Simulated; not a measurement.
## The substitutional impurity Au_Al in Al2O3 (R-3c) at charge 0

Aim: the structure, spin and electronic states of Au_Al in Al2O3 (R-3c) with charge 0. The model is a cell of 80 host atoms with 1 Al taken out and 1 Au put in.

Program: an electronic-structure code. Level of theory: plane-wave PAW DFT, PBEsol; relaxation and single points of a defect supercell. Results are calculated unless marked as measured.

## Step 1: Starting point

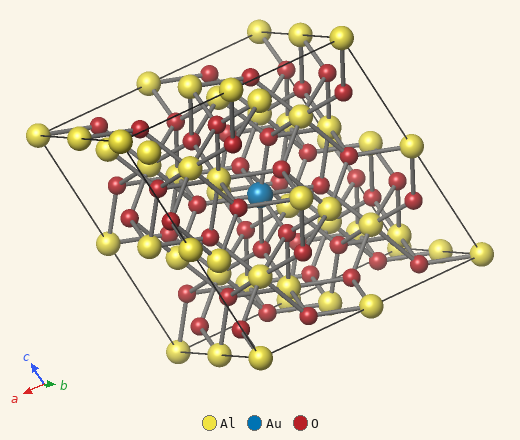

The cell as given, slightly off an axis (aluminium yellow, gold blue, oxygen red). Bonds to atoms that aren't drawn are left out. Some periodic images of atoms are drawn too.

The cell holds 80 atoms: 31 Al, 1 Au and 48 O. Its edges and angles: a = 10.278 Å, b = 10.278 Å, c = 10.278 Å, α = 55.3°, β = 55.3°, γ = 55.3°. It derives from Al2O3 (space group R-3c). Nearest the centre at fractional (0.426, 0.426, 0.426): Au2 at 0.00 Å, O49 at 1.86 Å, O20 at 1.86 Å, O26 at 1.86 Å, O47 at 1.97 Å, O25 at 1.97 Å, O18 at 1.97 Å, Al1 at 2.66 Å.

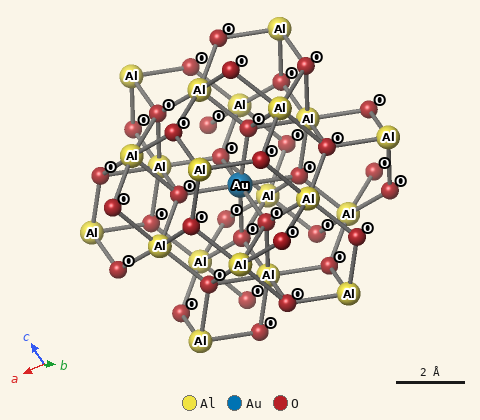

The atoms within 5 Å of the centre.

The host's dielectric constants go in as inputs: (3.29, 3.29, 3.26) for the electrons alone, (9.66, 9.66, 11.75) with the ions, from a response run on this crystal (DFPT, PBEsol) at that run's own cell.

The cell's shortest repeat is 9.5 Å.

The total moment is held at 2 μB.

## Step 2: Geometry, PBEsol

Random displacements of about 0.05 Å break the site symmetry at the start, so that the relaxation can reach a distorted minimum if there is one. Forces are taken at one point at (¼, ¼, ¼). The moment is locked at 2 μB to get this spin state; other moments, where tried, are runs of their own.

Contents of q0_M2.relax/input.yaml:

```yaml
crystal:
  lattice:
    - [4.77330533, 2.75586912, 8.67524507]
    - [-4.77330533, 2.75586912, 8.67524507]
    - [0.0, -5.51173823, 8.67524507]
  atoms:
    - { symbol: Al, position: [0.3239766, 0.3239766, 0.3239766] }
    - { symbol: Au, position: [0.4260234, 0.4260234, 0.4260234] }
    - { symbol: Al, position: [0.0739766, 0.0739766, 0.0739766] }
    - { symbol: Al, position: [0.1760234, 0.1760234, 0.1760234] }
    - { symbol: O, position: [0.22208415, 0.02791585, 0.375] }
    - { symbol: O, position: [0.47208415, 0.125, 0.27791585] }
    - { symbol: O, position: [0.02791585, 0.375, 0.22208415] }
    - { symbol: O, position: [0.375, 0.22208415, 0.02791585] }
    - { symbol: O, position: [0.125, 0.27791585, 0.47208415] }
    - { symbol: O, position: [0.27791585, 0.47208415, 0.125] }
    - { symbol: Al, position: [0.3239766, 0.3239766, 0.8239766] }
    - { symbol: Al, position: [0.4260234, 0.4260234, 0.9260234] }
    - { symbol: Al, position: [0.0739766, 0.0739766, 0.5739766] }
    - { symbol: Al, position: [0.1760234, 0.1760234, 0.6760234] }
    - { symbol: O, position: [0.22208415, 0.02791585, 0.875] }
    - { symbol: O, position: [0.47208415, 0.125, 0.77791585] }
    - { symbol: O, position: [0.02791585, 0.375, 0.72208415] }
    - { symbol: O, position: [0.375, 0.22208415, 0.52791585] }
    - { symbol: O, position: [0.125, 0.27791585, 0.97208415] }
    - { symbol: O, position: [0.27791585, 0.47208415, 0.625] }
    - { symbol: Al, position: [0.3239766, 0.8239766, 0.3239766] }
    - { symbol: Al, position: [0.4260234, 0.9260234, 0.4260234] }
    - { symbol: Al, position: [0.0739766, 0.5739766, 0.0739766] }
    - { symbol: Al, position: [0.1760234, 0.6760234, 0.1760234] }
    - { symbol: O, position: [0.22208415, 0.52791585, 0.375] }
    - { symbol: O, position: [0.47208415, 0.625, 0.27791585] }
    - { symbol: O, position: [0.02791585, 0.875, 0.22208415] }
    - { symbol: O, position: [0.375, 0.72208415, 0.02791585] }
    - { symbol: O, position: [0.125, 0.77791585, 0.47208415] }
    - { symbol: O, position: [0.27791585, 0.97208415, 0.125] }
    - { symbol: Al, position: [0.3239766, 0.8239766, 0.8239766] }
    - { symbol: Al, position: [0.4260234, 0.9260234, 0.9260234] }
    - { symbol: Al, position: [0.0739766, 0.5739766, 0.5739766] }
    - { symbol: Al, position: [0.1760234, 0.6760234, 0.6760234] }
    - { symbol: O, position: [0.22208415, 0.52791585, 0.875] }
    - { symbol: O, position: [0.47208415, 0.625, 0.77791585] }
    - { symbol: O, position: [0.02791585, 0.875, 0.72208415] }
    - { symbol: O, position: [0.375, 0.72208415, 0.52791585] }
    - { symbol: O, position: [0.125, 0.77791585, 0.97208415] }
    - { symbol: O, position: [0.27791585, 0.97208415, 0.625] }
    - { symbol: Al, position: [0.8239766, 0.3239766, 0.3239766] }
    - { symbol: Al, position: [0.9260234, 0.4260234, 0.4260234] }
    - { symbol: Al, position: [0.5739766, 0.0739766, 0.0739766] }
    - { symbol: Al, position: [0.6760234, 0.1760234, 0.1760234] }
    - { symbol: O, position: [0.72208415, 0.02791585, 0.375] }
    - { symbol: O, position: [0.97208415, 0.125, 0.27791585] }
    - { symbol: O, position: [0.52791585, 0.375, 0.22208415] }
    - { symbol: O, position: [0.875, 0.22208415, 0.02791585] }
    - { symbol: O, position: [0.625, 0.27791585, 0.47208415] }
    - { symbol: O, position: [0.77791585, 0.47208415, 0.125] }
    - { symbol: Al, position: [0.8239766, 0.3239766, 0.8239766] }
    - { symbol: Al, position: [0.9260234, 0.4260234, 0.9260234] }
    - { symbol: Al, position: [0.5739766, 0.0739766, 0.5739766] }
    - { symbol: Al, position: [0.6760234, 0.1760234, 0.6760234] }
    - { symbol: O, position: [0.72208415, 0.02791585, 0.875] }
    - { symbol: O, position: [0.97208415, 0.125, 0.77791585] }
    - { symbol: O, position: [0.52791585, 0.375, 0.72208415] }
    - { symbol: O, position: [0.875, 0.22208415, 0.52791585] }
    - { symbol: O, position: [0.625, 0.27791585, 0.97208415] }
    - { symbol: O, position: [0.77791585, 0.47208415, 0.625] }
    - { symbol: Al, position: [0.8239766, 0.8239766, 0.3239766] }
    - { symbol: Al, position: [0.9260234, 0.9260234, 0.4260234] }
    - { symbol: Al, position: [0.5739766, 0.5739766, 0.0739766] }
    - { symbol: Al, position: [0.6760234, 0.6760234, 0.1760234] }
    - { symbol: O, position: [0.72208415, 0.52791585, 0.375] }
    - { symbol: O, position: [0.97208415, 0.625, 0.27791585] }
    - { symbol: O, position: [0.52791585, 0.875, 0.22208415] }
    - { symbol: O, position: [0.875, 0.72208415, 0.02791585] }
    - { symbol: O, position: [0.625, 0.77791585, 0.47208415] }
    - { symbol: O, position: [0.77791585, 0.97208415, 0.125] }
    - { symbol: Al, position: [0.8239766, 0.8239766, 0.8239766] }
    - { symbol: Al, position: [0.9260234, 0.9260234, 0.9260234] }
    - { symbol: Al, position: [0.5739766, 0.5739766, 0.5739766] }
    - { symbol: Al, position: [0.6760234, 0.6760234, 0.6760234] }
    - { symbol: O, position: [0.72208415, 0.52791585, 0.875] }
    - { symbol: O, position: [0.97208415, 0.625, 0.77791585] }
    - { symbol: O, position: [0.52791585, 0.875, 0.72208415] }
    - { symbol: O, position: [0.875, 0.72208415, 0.52791585] }
    - { symbol: O, position: [0.625, 0.77791585, 0.97208415] }
    - { symbol: O, position: [0.77791585, 0.97208415, 0.625] }
  host:
    repeats: [2, 2, 2]
    atoms:
      - { symbol: Al, position: [0.6479532, 0.6479532, 0.6479532] }
      - { symbol: Al, position: [0.8520468, 0.8520468, 0.8520468] }
      # ... 8 more atoms of the perfect host
basis:
  ecutwfc: 420
  xc_grid: 2
hamiltonian:
  xc: pbesol
  pseudopotentials: { kind: paw, paw: { folder: soft_1 }, xc_functional: pbe }
kpoints:
  mp_grid: { grid: [1, 1, 1], shift: [0.25, 0.25, 0.25] }
magnetization:
  spin_polarized: true
  initial_magnetization: 2
  spin_locking: { lock_magnetization: hard }
scf:
  occupations: { method: fixed }
  max_iter: 60
output:
  forces: true
  charged_corrections:
    epsilon: [3.29, 3.29, 3.26]
    static_epsilon: [9.66, 9.66, 11.75]
    defect_position: [0.426023, 0.426023, 0.426023]
relax:
  f_tol: 0.02
  max_steps: 80
  random_displacement: { amplitude: 0.05, seed: 2353 }
checkpoint:
  write: "../q0_M2.relax.run"
  compress: false
  write_wavefunctions: true
  write_every: 100000
```

The run is started by

```bash
> dft run input.yaml --threads 4 --pin off --max-ram 7536MiB --backend cpu --events-out ev --progress --plain --runs-dir out
```

Numbers of over 12 decimals in the logs are rounded to 6 here.

The program printed:

```text
[... repeated set-up lines and file paths are left out, and long positions are rounded to six places ...]
Engine: dft, aarch64-unknown-linux-gnu
Pseudopotentials: kind: paw
Pseudopotential: Al, paw, valence charge 3, recommended cutoff 420 eV (normal), soft_1/Al.paw
Pseudopotential: Au, paw, valence charge 19, recommended cutoff 420 eV (normal), soft_1/Au.paw
Pseudopotential: O, paw, valence charge 6, recommended cutoff 420 eV (normal), soft_1/O.paw
Functional definition: PBEsol
  exchange = pbesol_x
  correlation = pbesol_c
Crystal: 80 atoms, lattice volume = 684.717 Å³
Basis set: ecut = 420 eV, 13355 PW (Γ), exchange–correlation on 144×144×144 points (8 copies of the dense FFT grid, shifted against one another)
Bands: 281, of which v1, the nominal top of the filled ones, is band 200 counted from 1 (199 counted from 0)
Symmetry: 1 space group operations
k-points: 1
Non-local potential: Al, projectors of the file, l = 0: 2, l = 1: 2, l = 2: 1
Non-local potential: Au, projectors of the file, l = 0: 3, l = 1: 2, l = 2: 2, l = 3: 1
Non-local potential: O, projectors of the file, l = 0: 2, l = 1: 2, l = 2: 1
PAW form: soft (Blöchl's): semilocal exchange-correlation on the pseudo side does not see the compensation charge
PAW frozen core: Al, regenerated for the run's functional, and the local potential with it (the file was generated under x = pbe(κ = 0.804, μ = 0.219515), c = pbe(β = 0.066725))
PAW frozen core: Au, regenerated for the run's functional, and the local potential with it (the file was generated under x = pbe(κ = 0.804, μ = 0.219515), c = pbe(β = 0.066725))
PAW frozen core: O, regenerated for the run's functional, and the local potential with it (the file was generated under x = pbe(κ = 0.804, μ = 0.219515), c = pbe(β = 0.066725))
PAW one-centre angular grid: Al, 110 points (default); XC on 64 Gauss nodes
PAW one-centre angular grid: Au, 590 points (default); XC on 64 Gauss nodes
PAW one-centre angular grid: O, 110 points (default); XC on 64 Gauss nodes
Initial density: superposition of atomic densities (chi_scale 0.1, normalization cell, long waves kept (reshape's long-wave potential 0.06 eV rms))
Starting moments: Σ|m| = 2 μB on 80 of 80 sites
Initial wavefunctions: pseudopotential atomic-orbital guess
Functional: x = pbesol(κ = 0.804, μ = 0.123457), c = pbesol(β = 0.046)
SCF iter   1: F=—  HF=-56325.864693 eV  |F-HF|=—  |Δ(HF+E_count)|=         —  Δρ=6.32e-2 (↑5.92e-2 ↓6.32e-2)  dr2=9.37e1  dr2_m=1.20e0  M=2.000 μB ∫|m|=2.035 μB  β_m=0.30  ethr=3.10e-3  ⟨swp⟩=5.0  Hψ=1690  notcnv=0  defer=156
preconditioner: auto → Resta (q_TF=auto, 2.494 Å⁻¹)  ε∞=3.4  [insulator: Δε(μ)=0.342 eV  Ē_g=18.189 eV  n_scr=174 (ndim 8)  ℏωp=28.1 eV  f_vac=0.000  ε∞_Penn≈3.4]
spin=Collinear: Resta preconditioning applied to the charge; magnetization (m = ρ↑ − ρ↓) channel mixes plain (no charge-response kernel on spin).
SCF iter   2: F=—  HF=-56305.976756 eV  |F-HF|=—  |Δ(HF+E_count)|=    1.99e1  Δρ=3.14e-2 (↑2.95e-2 ↓3.14e-2)  dr2=2.33e1  dr2_m=5.46e-1  M=2.000 μB ∫|m|=2.036 μB  β_m=0.43  ethr=3.10e-3  ⟨swp⟩=2.0  Hψ=956  notcnv=0  defer=158
SCF iter   3: F=—  HF=-56299.871133 eV  |F-HF|=—  |Δ(HF+E_count)|=    6.11e0  Δρ=1.28e-2 (↑1.27e-2 ↓1.28e-2)  dr2=2.09e0  dr2_m=7.12e-2  M=2.000 μB ∫|m|=2.054 μB  β_m=0.68  ethr=3.10e-3  ⟨swp⟩=2.0  Hψ=874  notcnv=0  defer=158
SCF iter   4: F=—  HF=-56299.499136 eV  |F-HF|=—  |Δ(HF+E_count)|=   3.72e-1  Δρ=1.72e-3 (↑1.25e-3 ↓1.72e-3)  dr2=4.71e-2  dr2_m=1.02e-3  M=2.000 μB ∫|m|=2.093 μB  β_m=0.66  ethr=5.23e-4  ⟨swp⟩=3.0  Hψ=959  notcnv=0  defer=158
SCF iter   5: F=—  HF=-56299.498011 eV  |F-HF|=—  |Δ(HF+E_count)|=   1.13e-3  Δρ=5.88e-4 (↑5.88e-4 ↓5.27e-4)  dr2=5.28e-3  dr2_m=6.35e-5  M=2.000 μB ∫|m|=2.098 μB  β_m=0.71  ethr=1.18e-5  ⟨swp⟩=3.0  Hψ=819  notcnv=0  defer=158
SCF iter   6: F=—  HF=-56299.500592 eV  |F-HF|=—  |Δ(HF+E_count)|=   2.58e-3  Δρ=1.96e-4 (↑1.74e-4 ↓1.96e-4)  dr2=6.56e-4  dr2_m=1.05e-5  M=2.000 μB ∫|m|=2.100 μB  β_m=0.80  ethr=1.32e-6  ⟨swp⟩=2.0  Hψ=886  notcnv=0  defer=158
SCF iter   7: F=—  HF=-56299.500984 eV  |F-HF|=—  |Δ(HF+E_count)|=   3.92e-4  Δρ=6.61e-5 (↑6.61e-5 ↓6.21e-5)  dr2=9.81e-5  dr2_m=6.80e-7  M=2.000 μB ∫|m|=2.101 μB  β_m=0.78  ethr=1.64e-7  ⟨swp⟩=2.0  Hψ=814  notcnv=0  defer=158
SCF iter   8: F=—  HF=-56299.501000 eV  |F-HF|=—  |Δ(HF+E_count)|=   1.58e-5  Δρ=2.32e-5 (↑2.11e-5 ↓2.32e-5)  dr2=1.23e-5  dr2_m=7.78e-8  M=2.000 μB ∫|m|=2.101 μB  β_m=0.81  ethr=2.45e-8  ⟨swp⟩=2.0  Hψ=813  notcnv=0  defer=158
SCF iter   9: F=-56299.501000 eV  HF=-56299.501002 eV  |F-HF|=1.58e-6  |Δ(HF+E_count)|=   1.69e-6  Δρ=1.08e-5 (↑1.05e-5 ↓1.08e-5)  dr2=2.35e-6  dr2_m=8.42e-9  M=2.000 μB ∫|m|=2.101 μB  ethr=2.50e-9  ⟨swp⟩=3.5  Hψ=1335  notcnv=0
SCF 1 converged in 9 iterations: F = -56299.501000 eV  dr2 = 2.35e-6
  greatest PAW one-centre occupation: 1.000 electrons in one spin orbital (limit 2), on the Au atom at site 1 (counted from 0), in its partial waves of l = 0
relax step   1: F+E_penalty+E_count = -56299.50099994 eV  Δ(F+E_penalty+E_count) = +0.000e0 eV  max|allowed force component| = 6.610e0 eV/Å  Δτ_max = 0.0000 Å  (9 SCF iters, dr2 threshold 1.00e-5 eV, accepted)
[... the SCF cycles and remarks between the steps are left out from here to the last step ...]
relax step   2: F+E_penalty+E_count = -56303.70766403 eV  Δ(F+E_penalty+E_count) = -4.207e0 eV  max|allowed force component| = 1.483e0 eV/Å  Δτ_max = 0.1698 Å  (6 SCF iters, dr2 threshold 1.00e-4 eV, accepted)
relax step   3: F+E_penalty+E_count = -56304.66302373 eV  Δ(F+E_penalty+E_count) = -9.554e-1 eV  max|allowed force component| = 4.748e-1 eV/Å  Δτ_max = 0.1070 Å  (6 SCF iters, dr2 threshold 1.00e-4 eV, accepted)
relax step   4: F+E_penalty+E_count = -56304.70446228 eV  Δ(F+E_penalty+E_count) = -4.144e-2 eV  max|allowed force component| = 2.224e-1 eV/Å  Δτ_max = 0.0513 Å  (5 SCF iters, dr2 threshold 1.41e-5 eV, accepted)
relax step   5: F+E_penalty+E_count = -56304.70656862 eV  Δ(F+E_penalty+E_count) = -2.106e-3 eV  max|allowed force component| = 9.305e-3 eV/Å  Δτ_max = 0.0126 Å  (5 SCF iters, dr2 threshold 5.07e-6 eV, accepted)
iter 1 solved again at ethr=1.08e-10 eV; its pass at ethr=3.10e-3 eV (dr2=4.31e-7 eV) is discarded
SCF iter   1: F=—  HF=-56304.706569 eV  |F-HF|=—  |Δ(HF+E_count)|=         —  Δρ=5.29e-6 (↑5.29e-6 ↓4.85e-6)  dr2=4.32e-7  dr2_m=2.20e-8  M=2.000 μB ∫|m|=2.138 μB  β_m=0.30  ethr=1.08e-10  ⟨swp⟩=1.0  Hψ=1276  notcnv=0  defer=153
SCF iter   2: F=—  HF=-56304.706569 eV  |F-HF|=—  |Δ(HF+E_count)|=   6.74e-8  Δρ=2.76e-6 (↑2.70e-6 ↓2.76e-6)  dr2=1.08e-7  dr2_m=1.52e-8  M=2.000 μB ∫|m|=2.138 μB  β_m=0.43  ethr=1.08e-10  ⟨swp⟩=2.0  Hψ=544  notcnv=0  defer=153
iter 3 did not close the SCF: its close was put off for a magnetic moment that had not settled (scf_convergence_deferred on its scf_iter line)
SCF iter   3: F=-56304.706569 eV  HF=-56304.706569 eV  |F-HF|=3.06e-10  |Δ(HF+E_count)|=  6.40e-10  Δρ=1.31e-6 (↑1.16e-6 ↓1.31e-6)  dr2=2.14e-8  dr2_m=4.42e-9  M=2.000 μB ∫|m|=2.138 μB  β_m=0.71  ethr=2.50e-11  ⟨swp⟩=3.0  Hψ=1220  notcnv=0
SCF iter   4: F=-56304.706569 eV  HF=-56304.706569 eV  |F-HF|=2.04e-9  |Δ(HF+E_count)|=   4.37e-9  Δρ=4.61e-7 (↑2.51e-7 ↓4.61e-7)  dr2=2.74e-9  dr2_m=1.26e-10  M=2.000 μB ∫|m|=2.138 μB  ethr=5.35e-12  ⟨swp⟩=1.0  Hψ=1298  notcnv=0
SCF 6 converged in 4 iterations: F = -56304.706569 eV  dr2 = 2.74e-9
relax step   6: F+E_penalty+E_count = -56304.70656884 eV  Δ(F+E_penalty+E_count) = -2.156e-7 eV  max|allowed force component| = 9.387e-3 eV/Å  Δτ_max = 0.0000 Å  (4 SCF iters, accepted)
NSCF: frozen V_eff on 1 k-points
the band table was solved once a step of the walk had ended and its energy, with any forces and stress, was formed, with the checks that follow a solve (2867 applications of the Hamiltonian). They found nothing against the state; [...]
SCF converged after 4 iterations
Magnetization: 2.0000 μB (201.0000 up, 199.0000 down)
Absolute magnetization: 2.1388 μB (∫|ρ↑−ρ↓|, with the PAW one-centre terms)
Spin contamination: 0.0022 ħ² per cell (⟨S²⟩ above its minimum at these occupations)
Per-site moments (μB) at R_I (Å): [(-0.00113675, 0.767330), (0.787030, 0.850296), (2.1185141800338342e-5, 0.766981), [... 77 left out ...]
Free energy (F): -56304.706569 eV
Harris-Foulkes:  -56304.706569 eV  (|F-HF|=2.04e-9)
Internal energy: -56304.706569 eV  (E = F + TS)
E sigma→0 (E₀):  -56304.706569 eV
Fermi energy:    9.805847 (↑ 9.805847, ↓ 7.894716) eV
--- Per-component energies (eV) ---
  E_band       = 148.996291
  E_kinetic    = 9653.346986
  E_local      = -18853.815143  (includes V_loc(G=0)·N_el)
  E_nonlocal   = 2925.640122
  E_hartree    = 7345.520077
  E_xc         = -4856.833354
  E_vxc        = -5646.151352  (∫ρ·V_xc dr)
  E_paw        = -31314.033251  (= ΣΔE_a)
  E_vpaw       = -2621.103610  (= ΣTr[D̂ρ^β])
  E_aug_tail   = 0.039558  (compensation charges beyond the density's cutoff)
  E_ewald      = -21207.168222
  E_core_change = 2.596658  (= ΣΔE_core)
  E_smearing   = -0.000000  (= −TS)
  E_closure    = -0.000000  (closes the sum)
  Σ components = -56304.706569   (vs F -56304.706569, Δ=0.00e0)
--- Forces (eV/Å), atoms counted from 1 ---
  atom   1  Al     0.00128543     0.00238026    -0.00449126
  atom   2  Au    -0.00008841    -0.00000113    -0.00938748
  [... 15 atoms left out ...]
  atom  18  O     -0.00321419    -0.00218583     0.00123159
  [... 1 atom left out ...]
  atom  20  O     -0.00395402    -0.00290114     0.00206153
  [... 4 atoms left out ...]
  atom  25  O     -0.00130116     0.00275489     0.00136005
  atom  26  O     -0.00038663     0.00769644     0.00450059
  [... 20 atoms left out ...]
  atom  47  O      0.00393988    -0.00225635     0.00129558
  [... 1 atom left out ...]
  atom  49  O      0.00493734    -0.00382840     0.00486555
  [... 3 atoms left out ...]
  atom  53  Al    -0.00115989     0.00278469    -0.00179741
  [... 9 atoms left out ...]
  atom  63  Al    -0.00296747    -0.00420611    -0.00603440
  [... 17 atoms left out ...]
  max |Σ_I F_I| component: 2.53e-5 eV/Å
--- Band table (eV) ---
  k-point 0 ↑: bands = ["-96.6147", "-48.0428", "-48.0427", "-47.9444", [... 273 left out ...] "20.9423", "21.0320", "21.0444", "21.0931"]
  k-point 0 ↓: bands = ["-96.0555", "-47.3756", "-47.3756", "-47.3125", [... 273 left out ...] "20.9581", "21.0432", "21.0505", "21.1065"]
--- Relaxed structure (6 steps of the walk, 6 accepted, 0 SCFs on fresh bases) ---
  F+E_penalty+E_count = -56304.70656884 eV   max|allowed force component| = 9.387e-3 eV/Å
  atoms:
    - { symbol: Al, position: [0.323383, 0.323255, 0.323809] }
    - { symbol: Au, position: [0.428906, 0.428751, 0.429297] }
    [... 15 atoms left out ...]
    - { symbol: O, position: [0.377610, 0.202943, 0.530957] }
    [... 1 atom left out ...]
    - { symbol: O, position: [0.254967, 0.474882, 0.651144] }
    [... 4 atoms left out ...]
    - { symbol: O, position: [0.203098, 0.530404, 0.378009] }
    - { symbol: O, position: [0.475004, 0.650601, 0.255383] }
    [... 20 atoms left out ...]
    - { symbol: O, position: [0.530561, 0.377475, 0.203483] }
    [... 1 atom left out ...]
    - { symbol: O, position: [0.650760, 0.254816, 0.475388] }
    [... 3 atoms left out ...]
    - { symbol: Al, position: [0.577847, 0.068082, 0.576169] }
    [... 9 atoms left out ...]
    - { symbol: Al, position: [0.575794, 0.577717, 0.068628] }
    [... 17 atoms left out ...]
```

It took 1.9 min on 4 threads of Arm Neoverse V1, shared host; peak memory 2.4 GiB; 7.3 min of CPU time.

(Continued in part 2 of 2.)

[Logs are printed without paths, hosts, clocks, repeated set-up lines and the standing remarks that a program may print on its own settings, such as how far it seeks lower states.]

[Hosts, paths, dates, database ids (printed as entryN), source tags and the programs' standing remarks are cut or masked in the printed files.]

[A defect's name tells the site on which it was built; relaxed atoms can leave that site.]

[For some hosts the program warned that the k-mesh of the response run may be too coarse for force constants and the static dielectric constant; such warnings are not shown here.]
